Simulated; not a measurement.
# Nb₂O₅: what the fields show

```
Nb O
1.0
    13.00749    0.00000    0.00000
     0.00000    3.85882    0.00000
    -0.05884    0.00000    4.01819
Nb O
4 10
Direct
  0.14652 0.00000 0.06806
  0.64652 0.50000 0.06806
  0.35348 0.50000 0.93194
  0.85348 0.00000 0.93194
  0.31490 0.00000 0.99457
  0.81490 0.50000 0.99457
  0.18510 0.50000 0.00543
  0.68510 0.00000 0.00543
  0.00000 0.00000 0.00000
  0.50000 0.50000 0.00000
  0.14904 0.00000 0.51563
  0.64904 0.50000 0.51563
  0.35096 0.50000 0.48437
  0.85096 0.00000 0.48437
```

Space group C2/m; a structure from a database of computed crystals, not necessarily the ambient phase; computed pressure about 2 GPa in this cell.

The calculation used Kohn-Sham DFT of a periodic cell, BLYP, built-in PAW.

Core electrons are frozen (PAW), and the valence fields are smoothed inside the atomic spheres.

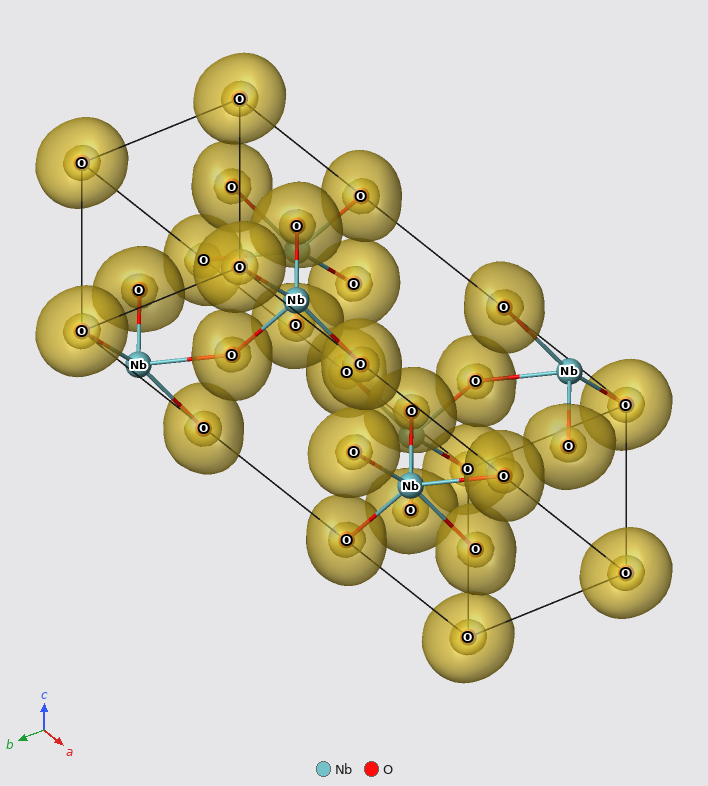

Figure 1. Isosurface of the ELF at 0.7 (yellow), seen at an oblique angle. Only the valence region is drawn (cores and ρ < 0.01 e/Å³ removed). Sticks mark near contacts.

**Identify the bonds, lone pairs and shells in this picture.**

The ELF exceeds this value in ten regions wrapped around O (the valence shell of each), counted in one cell of 14 atoms. Regions shared between cells count once. Profiles from the grid: Nb–O (1.80 Å): the ELF peaks at about 0.80 in the valence shell of O, 0.5 Å from its nucleus, and drops to about 0.30 between the two atoms. Nb–O (1.92 Å): the ELF peaks at about 0.80 in the valence shell of O, 0.6 Å from its nucleus, and drops to about 0.25 between the two atoms: no localised pair shows between them.

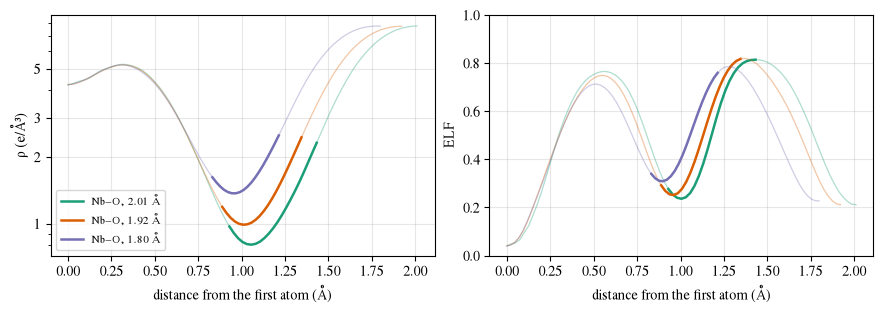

Figure 2. Valence pseudo-density and electron localisation function along straight lines between neighbouring atoms. Thin, pale parts lie inside the atomic spheres.

**What can be read from the curves?**

Nb–O (2.01 Å): ρ is about 0.83 e/Å³ halfway; the ELF peaks at about 0.80 in the valence shell of O, 0.6 Å from its nucleus, and drops to about 0.25 between the two atoms: no localised pair shows between them.
Nb–O (1.92 Å): ρ is about 1 e/Å³ halfway; the ELF peaks at about 0.80 in the valence shell of O, 0.6 Å from its nucleus, and drops to about 0.25 between the two atoms: no shared electron pair shows on this line.
Nb–O (1.80 Å): the density is about 1.4 e/Å³ at the midpoint; the ELF peaks at about 0.80 in the valence shell of O, 0.5 Å from its nucleus, and drops to about 0.30 between the two atoms.

**Does the calculation make it a metal, or give it a gap?**

It is gapped, with a Kohn–Sham gap of 2.3 eV on the k-point mesh, an upper bound to the gap of this method.

Cost: the BLYP band structure behind this (7 atoms in its input) took 11 s of wall time on 4 threads of Arm Neoverse V2, with a peak memory of 0.7 GiB. Launch command: `dft run input.yaml --threads 4 --pin off --max-ram 11264MiB --backend cpu --events-out ev --progress --plain --runs-dir out`. The host was shared, and the program was a development build.
